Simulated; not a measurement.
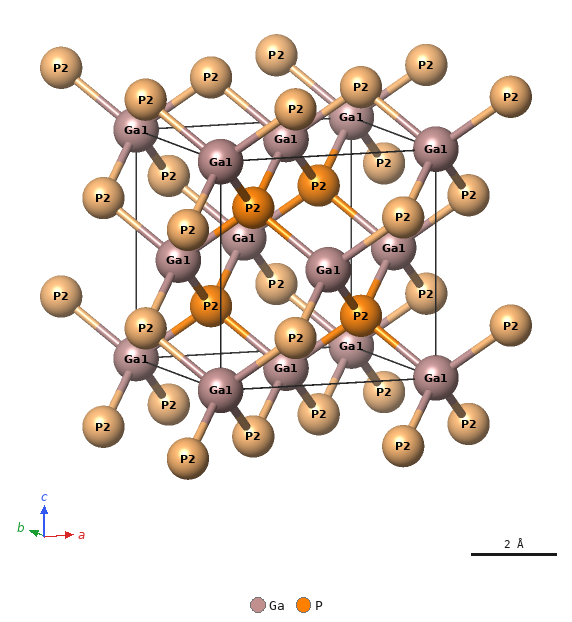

Figure 1. The input geometry (ball-and-stick view of the cell 4 times as large as that of the calculation, set on its symmetry axes, seen slightly off an axis; neighbours outside the cell are drawn fainter; atoms are numbered from 1 in the order of the input). Near neighbours in the crystal (not all of them lie inside the picture): Ga has 4 P at 2.36 Å; P has 4 Ga at 2.36 Å.

## Run report: GaP, single-point calculation

GaP (F-43m, 2 atoms in the cell), computed with DFT r2SCAN, scalar-relativistic, plane waves, PAW, no spin polarisation.

The structure derives from a Materials Project entry. It belongs to a series of runs on one base structure; here: structure listed in a database for this formula (F-43m, No. 216). Figures and captions count atoms from 1; the log counts them from 0 in places.

**Input**
```yaml
crystal:
  lattice:
    - [0.0, 2.7258124945, 2.7258124945]
    - [2.7258124945, 0.0, 2.7258124945]
    - [2.7258124945, 2.7258124945, 0.0]
  atoms:
    - { symbol: Ga, position: [0.0, 0.0, 0.0] }
    - { symbol: P, position: [0.25, 0.25, 0.25] }
basis:
  ecutwfc: 500
kpoints:
  mp_grid: { grid: [6, 6, 6] }
hamiltonian:
  xc: r2scan
scf:
  occupations: { method: gaussian, width: 0.1 }
  lower_state_search: "off"
output:
  forces: true
  stress: true
  eigenvalues: true
```

Hardware: 1 thread of Arm Neoverse V2, 24 GiB of memory available, shared host.

Run as:
```bash
dft run input.yaml --threads 1 --pin off --max-ram 3072MiB --backend cpu --events-out ev --progress --plain --runs-dir out
```

**The program's output**
```
Engine: dft, aarch64-unknown-linux-gnu
Pseudopotentials: kind: paw
Pseudopotential: Ga, paw, valence charge 13, recommended cutoff 500 eV (meta_gga), Ga.paw
Pseudopotential: P, paw, valence charge 5, recommended cutoff 500 eV (meta_gga), P.paw
Functional definition: r2SCAN
  parameter k0 = 0.174
  parameter k1 = 0.065
  parameter a1 = 4.9479
  exchange = r2scan_x(k0 = k0, k1 = k1, a1 = a1)
  correlation = r2scan_c
Crystal: 2 atoms, lattice volume = 40.506 Å³
Basis set: ecut = 500 eV, 965 PW (Γ), exchange–correlation on 120×120×120 points (64 copies of the dense FFT grid, shifted against one another)
Bands: 13, of which v1, the nominal top of the filled ones, is band 9 counted from 1 (8 counted from 0)
Symmetry: 24 space group operations
Space group: F-43m (ITA 216), of the structure as read, at distance tolerance 3.4e-5 Å
k-points: 16 of 216 (time reversal used)
Non-local potential: Ga, projectors of the file, l = 0: 2, l = 1: 2, l = 2: 3, l = 3: 1
Non-local potential: P, projectors of the file, l = 0: 2, l = 1: 2, l = 2: 2
PAW form: soft (Blöchl's): semilocal exchange-correlation on the pseudo side does not see the compensation charge
PAW frozen core: Ga, regenerated for the run's functional (the file was generated under x = pbe(κ = 0.804, μ = 0.2195149727645171), c = pbe(β = 0.06672455060314922))
PAW frozen core: P, regenerated for the run's functional (the file was generated under x = pbe(κ = 0.804, μ = 0.2195149727645171), c = pbe(β = 0.06672455060314922))
PAW one-centre angular grid: Ga, 590 points (default); XC on 160 Gauss nodes
PAW one-centre angular grid: P, 302 points (default); XC on 160 Gauss nodes
Initial density: superposition of atomic densities (neutral atoms: chi_scale 0, normalization atom), corrected by the library's trained network
Initial wavefunctions: pseudopotential atomic-orbital guess
Functional: x = r2scan, c = r2scan; τ floored in thin density (d = 2e-4 eV/Å³)
SCF iter   1: F=-4550.452915 eV  HF=-4550.460870 eV  |F-HF|=7.96e-3  |Δ(HF+E_count)|=         —  Δρ=8.85e-3  dr2=1.78e-2  dr2_τ=7.47e-3  ethr=1.77e-3  ⟨swp⟩=5.4  Hψ=1360  notcnv=0
preconditioner: auto → none  [insulator: Δε(μ)=1.846 eV  Ē_g=16.397 eV  σ=0.100 eV  W_gap=1.00  n_scr=14 (ndim 8)  ℏωp=24.8 eV  f_vac=0.013  D(μ)=0.00/eV (n_scr^D=0)  ε∞_Penn≈3.3]
SCF iter   2: F=-4550.467695 eV  HF=-4550.472087 eV  |F-HF|=4.39e-3  |Δ(HF+E_count)|=   1.12e-2  Δρ=2.35e-3  dr2=3.09e-3  dr2_τ=9.29e-5  ethr=9.86e-5  ⟨swp⟩=2.0  Hψ=608  notcnv=0
SCF iter   3: F=-4550.470784 eV  HF=-4550.470583 eV  |F-HF|=2.01e-4  |Δ(HF+E_count)|=   1.50e-3  Δρ=1.76e-3  dr2=5.35e-4  dr2_τ=7.54e-6  ethr=1.72e-5  ⟨swp⟩=2.0  Hψ=423  notcnv=0
SCF iter   4: F=-4550.470790 eV  HF=-4550.470827 eV  |F-HF|=3.67e-5  |Δ(HF+E_count)|=   2.44e-4  Δρ=2.58e-4  dr2=4.50e-5  dr2_τ=4.59e-7  ethr=2.97e-6  ⟨swp⟩=2.8  Hψ=412  notcnv=0
SCF iter   5: F=-4550.470811 eV  HF=-4550.470814 eV  |F-HF|=2.79e-6  |Δ(HF+E_count)|=   1.33e-5  Δρ=9.07e-5  dr2=3.03e-6  dr2_τ=2.93e-8  ethr=2.50e-7  ⟨swp⟩=2.2  Hψ=279  notcnv=0
SCF iter   6: F=-4550.470813 eV  HF=-4550.470813 eV  |F-HF|=6.37e-8  |Δ(HF+E_count)|=   8.62e-7  Δρ=1.03e-5  dr2=4.47e-8  dr2_τ=3.45e-9  ethr=5.56e-10  ⟨swp⟩=5.2  Hψ=1262  notcnv=0
SCF 1 converged in 6 iterations: F = -4550.470813 eV  dr2 = 4.47e-8
  greatest PAW one-centre occupation: 0.993 electrons in one spin orbital (limit 2), on the Ga atom at site 0 (counted from 0), in its partial waves of l = 2
```

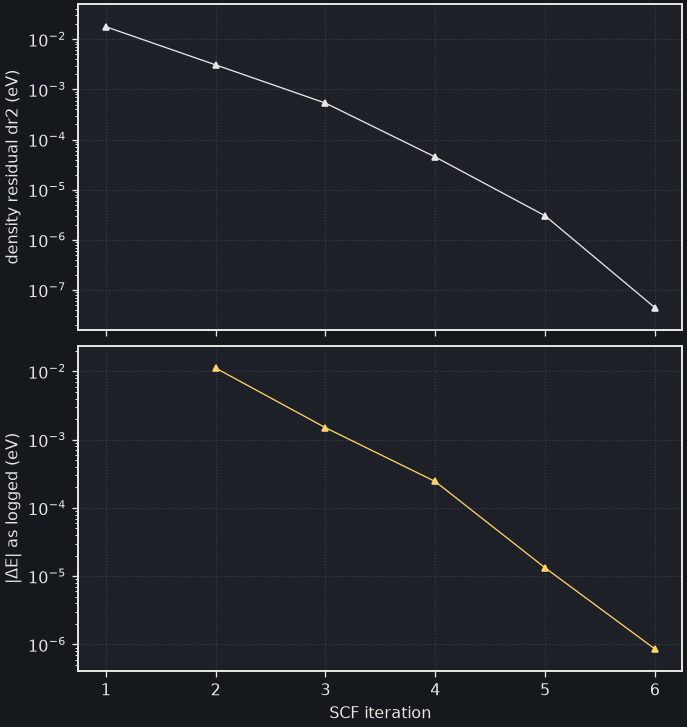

Figure 2. Convergence of the self-consistent field: density residual dr2 and size of the energy change against the SCF iteration. The residual falls at every step.

```
SCF converged after 6 iterations
Free energy (F): -4550.470813 eV
Harris-Foulkes:  -4550.470813 eV  (|F-HF|=6.37e-8)
Internal energy: -4550.470813 eV  (E = F + TS)
E sigma→0 (E₀):  -4550.470813 eV
Fermi energy:    7.850022 eV
--- Per-component energies (eV) ---
  E_band       = -67.700369
  E_kinetic    = 185.512147
  E_local      = -2203.188602  (includes V_loc(G=0)·N_el)
  E_nonlocal   = 460.487313
  E_hartree    = 1020.703061
  E_xc         = -120.983000
  E_vxc        = -124.820074  (∫ρ·V_xc dr)
  E_paw        = -2579.883708  (= ΣΔE_a)
  E_vpaw       = -433.113567  (= ΣTr[D̂ρ^β])
  E_aug_tail   = -0.000042  (compensation charges beyond the density's cutoff)
  E_vtau       = 6.011227  (kinetic-family band-sum trace: ∫τ·v_τ [+ j·A + Jᵃ·Aᵃ] dr)
  E_ewald      = -1312.374068
  E_core_change = -0.743912  (= ΣΔE_core)
  E_smearing   = -0.000000  (= −TS)
  E_closure    = 0.000000  (closes the sum)
  Σ components = -4550.470813   (vs F -4550.470813, Δ=0.00e0)
--- Forces (eV/Å), atoms counted from 1 ---
  atom   1  Ga     0.00000000    -0.00000000    -0.00000000
  atom   2  P     -0.00000000    -0.00000000    -0.00000000
  max |Σ_I F_I| component: 7.40e-17 eV/Å
--- Stress (GPa, compression-positive) ---
        0.016760      -0.000000      -0.000000
        0.000000       0.016760       0.000000
       -0.000000       0.000000       0.016760
  P = ⅓ Tr σ = 0.0168 GPa (0.168 kbar)
--- Band table (eV; the first three rows and the last of 16) ---
  k-point 0: bands = ["-8.0964", "-8.0964", "-8.0964", "-7.9843", "-7.9843", "-6.1242", "6.8972", "6.8972", "6.8972", "9.2563", "11.0674", "11.0674", "11.0674"]
  k-point 1: bands = ["-8.1235", "-8.0880", "-8.0880", "-7.9841", "-7.9841", "-5.7491", "4.4849", "6.5109", "6.5109", "9.7210", "11.6424", "11.6424", "12.3720"]
  k-point 2: bands = ["-8.1694", "-8.0742", "-8.0742", "-7.9806", "-7.9806", "-4.7576", "1.5377", "5.9490", "5.9490", "9.1695", "12.0338", "12.0338", "15.0755"]
  k-point 15: bands = ["-8.2139", "-8.0462", "-8.0310", "-8.0065", "-7.9702", "-2.9588", "0.0976", "3.3921", "3.5156", "10.6789", "10.8828", "14.9524", "14.9952"]
```

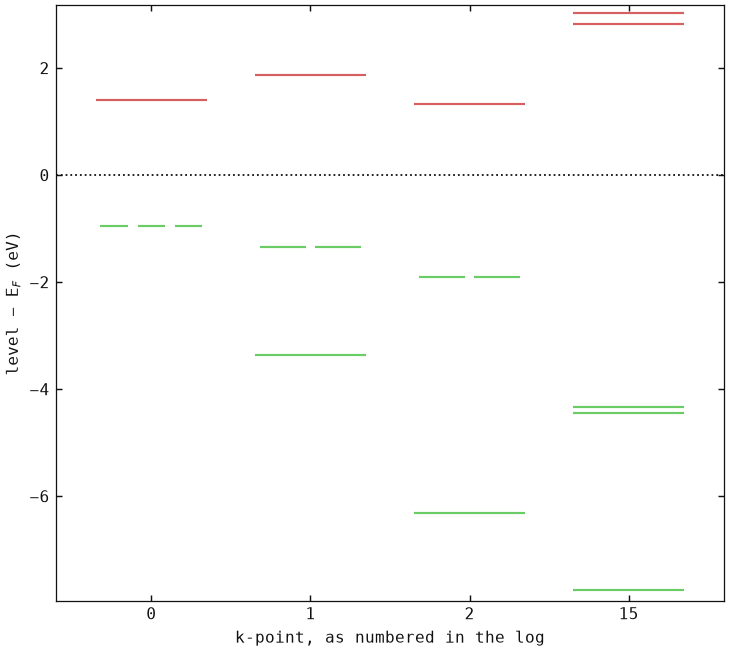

Figure 3. Kohn–Sham levels near the Fermi level (dotted) at the few k-points that the log prints; levels within 0.02 eV of each other stand side by side. Among these points the highest filled and lowest empty levels are 2.27 eV apart; the gap on the full mesh, 1.91 eV, has an edge at a point that isn't printed.

**Key numbers**

| quantity | value |
| --- | --- |
| outcome | converged |
| space group (tolerance 0.01 Å) | F-43m (216) |
| electrons treated | 18 |
| free energy | −4550.4708 eV |
| Fermi energy | 7.850 eV |
| gap on the k-point mesh | 1.91 eV |
| pressure | 0.02 GPa |
| largest force (length of the vector) | under 0.001 eV/Å |
| wall time | 2.8 s |
| peak memory | 0.39 GiB |
